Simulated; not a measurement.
# Si (Fd-3m): the host for defect calculations, part 2 of 2

Aim: the runs on the perfect crystal Si (Fd-3m) that a defect calculation needs first.

Plane-wave PAW DFT, PBEsol; relaxation of the host's cell and atoms; PAW set soft_1 (the session's first sound run).

So far. Step 3 (Dielectric tensors of the host): The electronic dielectric tensor is isotropic, 13.28. The static dielectric tensor is isotropic, 13.28.

## 5. Defect free supercell at the zone centre

Level of this step: plane-wave PAW DFT, PBEsol; single point of the defect-free host, a test of the k-point sampling; PAW set soft_1.

The supercell is run at the zone centre, to see how far that sampling misses the dense mesh.

System of this step: Si (Fd-3m). The cell holds 128 atoms: 128 Si. Its edges and angles: a = 15.368 Å, b = 15.368 Å, c = 15.368 Å, α = 60.0°, β = 60.0°, γ = 60.0°.

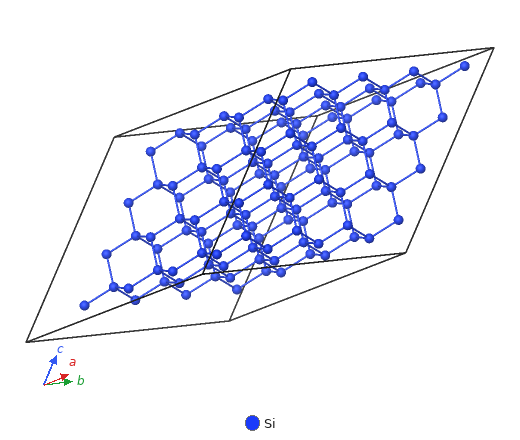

The cell of this step (silicon blue).

pristine.sampling_gamma/input.yaml

```yaml
crystal:
  lattice:
    - [0.0, 10.8669524162, 10.8669524162]
    - [10.8669524162, 0.0, 10.8669524162]
    - [10.8669524162, 10.8669524162, 0.0]
  atoms:
    - { symbol: Si, position: [0.1875, 0.1875, 0.1875] }
    - { symbol: Si, position: [0.125, 0.125, 0.125] }
    - { symbol: Si, position: [0.1875, 0.1875, 0.4375] }
    - { symbol: Si, position: [0.125, 0.125, 0.375] }
    - { symbol: Si, position: [0.1875, 0.1875, 0.6875] }
    - { symbol: Si, position: [0.125, 0.125, 0.625] }
    - { symbol: Si, position: [0.1875, 0.1875, 0.9375] }
    - { symbol: Si, position: [0.125, 0.125, 0.875] }
    - { symbol: Si, position: [0.1875, 0.4375, 0.1875] }
    - { symbol: Si, position: [0.125, 0.375, 0.125] }
    - { symbol: Si, position: [0.1875, 0.4375, 0.4375] }
    - { symbol: Si, position: [0.125, 0.375, 0.375] }
    - { symbol: Si, position: [0.1875, 0.4375, 0.6875] }
    - { symbol: Si, position: [0.125, 0.375, 0.625] }
    - { symbol: Si, position: [0.1875, 0.4375, 0.9375] }
    - { symbol: Si, position: [0.125, 0.375, 0.875] }
    - { symbol: Si, position: [0.1875, 0.6875, 0.1875] }
    - { symbol: Si, position: [0.125, 0.625, 0.125] }
    - { symbol: Si, position: [0.1875, 0.6875, 0.4375] }
    - { symbol: Si, position: [0.125, 0.625, 0.375] }
    - { symbol: Si, position: [0.1875, 0.6875, 0.6875] }
    - { symbol: Si, position: [0.125, 0.625, 0.625] }
    - { symbol: Si, position: [0.1875, 0.6875, 0.9375] }
    - { symbol: Si, position: [0.125, 0.625, 0.875] }
    - { symbol: Si, position: [0.1875, 0.9375, 0.1875] }
    - { symbol: Si, position: [0.125, 0.875, 0.125] }
    - { symbol: Si, position: [0.1875, 0.9375, 0.4375] }
    - { symbol: Si, position: [0.125, 0.875, 0.375] }
    - { symbol: Si, position: [0.1875, 0.9375, 0.6875] }
    - { symbol: Si, position: [0.125, 0.875, 0.625] }
[... 92 atom lines left out ...]
    - { symbol: Si, position: [0.9375, 0.9375, 0.4375] }
    - { symbol: Si, position: [0.875, 0.875, 0.375] }
    - { symbol: Si, position: [0.9375, 0.9375, 0.6875] }
    - { symbol: Si, position: [0.875, 0.875, 0.625] }
    - { symbol: Si, position: [0.9375, 0.9375, 0.9375] }
    - { symbol: Si, position: [0.875, 0.875, 0.875] }
basis:
  ecutwfc: 420
  xc_grid: 2
hamiltonian:
  xc: pbesol
  pseudopotentials: { kind: paw, paw: { folder: soft_1 }, xc_functional: pbe }
kpoints:
  mp_grid: { grid: [1, 1, 1] }
scf:
  occupations: { method: fermi_dirac, width: 0.01 }
  max_iter: 100
  lower_state_search: "off"
checkpoint:
  write: "../pristine.sampling_gamma.run"
  compress: false
  write_wavefunctions: false
  write_every: 100000
```

Command:

```sh
dft run input.yaml --threads 32 --pin off --max-ram 84787MiB --backend cuda --events-out ev --progress --plain --runs-dir out --max-vram 78GiB
```

Numbers of over 12 decimals in the logs are rounded to 6 here.

Log:

```text
[...]
GPU FFT provider: cuFFT
GPU libraries: cuBLAS 13.8.1, cuFFT 12.4.0, cuSOLVER 12.3.2
[...]
Crystal: 128 atoms, lattice volume = 2566.571 Å³
Basis set: ecut = 420 eV, 50237 PW (Γ), exchange–correlation on 216×216×216 points (8 copies of the dense FFT grid, shifted against one another)
Bands: 384, of which v1, the nominal top of the filled ones, is band 256 counted from 1 (255 counted from 0)
Symmetry: 3072 space group operations
[...]
k-points: 1
[...]
GPU buffer pool allocated for 1259712 grid points (all kernels)
[...]
SCF iter   1: F=—  HF=-79554.292035 eV  |Δ(HF+E_count)|=         —  Δρ=4.78e-2  dr2=5.31e1  Hψ=1923
[...]
SCF iter   4: F=—  HF=-79538.633745 eV  |Δ(HF+E_count)|=   9.87e-2  Δρ=4.50e-4  dr2=9.63e-3  Hψ=524
automatic band count: iteration 4 solves 297 bands in place of 384: the levels show a gap, and the empty bands left out lie too high to hold charge; the band table lists the bands solved (type scf.n_extra_bands for more)
SCF iter   5: F=—  HF=-79538.638116 eV  |Δ(HF+E_count)|=   4.37e-3  Δρ=6.17e-5  dr2=6.85e-5  Hψ=524
[...]
SCF iter   7: F=-79538.639421 eV  HF=-79538.639421 eV  |Δ(HF+E_count)|=   1.99e-6  Δρ=6.06e-7  dr2=8.54e-9  Hψ=748
SCF 1 converged in 7 iterations: F = -79538.639421 eV  dr2 = 8.54e-9
[...]
SCF converged after 7 iterations
Free energy (F): -79538.639421 eV
[...]
Internal energy: -79538.639421 eV  (E = F + TS)
E sigma→0 (E₀):  -79538.639421 eV
Fermi energy:    6.486136 eV
[...]
```

Run time: 1.4 s. Hardware: 1 × NVIDIA GB200 with 32 threads of Arm Neoverse V2, shared host; peak memory 1.2 GiB.

## 6. Defect free supercell at the quarter point

The supercell is run at one point off the zone centre, to see how far that sampling misses the dense mesh.

pristine.sampling_quarter/input.yaml, as its differences from pristine.sampling_gamma/input.yaml of step 5:

```diff
@@ -50,3 +50,3 @@
 kpoints:
-  mp_grid: { grid: [1, 1, 1] }
+  mp_grid: { grid: [1, 1, 1], shift: [0.25, 0.25, 0.25] }
 scf:
@@ -56,3 +56,3 @@
 checkpoint:
-  write: "../pristine.sampling_gamma.run"
+  write: "../pristine.sampling_quarter.run"
   compress: false
```

Log:

```text
[...]
GPU FFT provider: cuFFT
GPU libraries: cuBLAS 13.8.1, cuFFT 12.4.0, cuSOLVER 12.3.2
[...]
Crystal: 128 atoms, lattice volume = 2566.571 Å³
Basis set: ecut = 420 eV, 50237 PW (Γ), exchange–correlation on 216×216×216 points (8 copies of the dense FFT grid, shifted against one another)
Bands: 384, of which v1, the nominal top of the filled ones, is band 256 counted from 1 (255 counted from 0)
Symmetry: 768 space group operations
k-points: 1
[...]
GPU buffer pool allocated for 1259712 grid points (all kernels)
[...]
SCF iter   1: F=—  HF=-79559.971589 eV  |Δ(HF+E_count)|=         —  Δρ=4.69e-2  dr2=5.05e1  Hψ=2078
[...]
SCF iter   7: F=-79545.258537 eV  HF=-79545.258537 eV  |Δ(HF+E_count)|=   6.56e-7  Δρ=4.75e-7  dr2=7.99e-9  Hψ=740
SCF 1 converged in 7 iterations: F = -79545.258537 eV  dr2 = 7.99e-9
[...]
SCF converged after 7 iterations
Free energy (F): -79545.258537 eV
[...]
Internal energy: -79545.258537 eV  (E = F + TS)
E sigma→0 (E₀):  -79545.258537 eV
Fermi energy:    6.436792 eV
[...]
```

Elapsed: 1.6 s, on 1 × NVIDIA GB200 with 32 threads; peak memory 1.4 GiB.

## 7. Outcome

```json
{
  "primitive cell vectors, lengths": "3.842, 3.842, 3.842 Å",
  "electronic dielectric constant": "13.28",
  "static dielectric constant": "13.28",
  "gap on the k-mesh of the response run (PBEsol)": "0.51 eV",
  "energy an atom at the zone centre alone less that on the dense mesh": "0.098 eV",
  "energy an atom at one point at (¼, ¼, ¼) less that on the dense mesh": "0.046 eV"
}
```

In words: The k-mesh can miss the band edges, so this gap is an upper bound at this level. All at zero temperature.

Computed beside measured:

```
                         quantity  measured           PBEsol
band gap (gap on the k-mesh) (eV)      1.12  0.47 (-0.65 eV)
```

Measured values from pmc:6179974 (2018).

How well it matches: The band gap is off by -0.65 eV. Local and semilocal functionals usually give gaps below the measured ones. The computed gap is read on a k-mesh, which can miss the band edges. An optical gap can lie under the band gap by the exciton's binding. Zero-point and thermal motion shift the measured gap.

[Logs are printed without paths, hosts, clocks, repeated set-up lines and the standing remarks that a program may print on its own settings, such as how far it seeks lower states.]

[Hosts, paths, dates, database ids (printed as entryN), source tags and the programs' standing remarks are cut or masked in the printed files.]

[Runs of the host that timed out are not shown.]

[For some hosts the program warned that the k-mesh of the response run may be too coarse for force constants and the static dielectric constant; such warnings are not always shown.]

[The program warned that the k-mesh of a response run behind this text may be too coarse: force constants, and the static dielectric constant and all else formed from them, are not shown converged.]
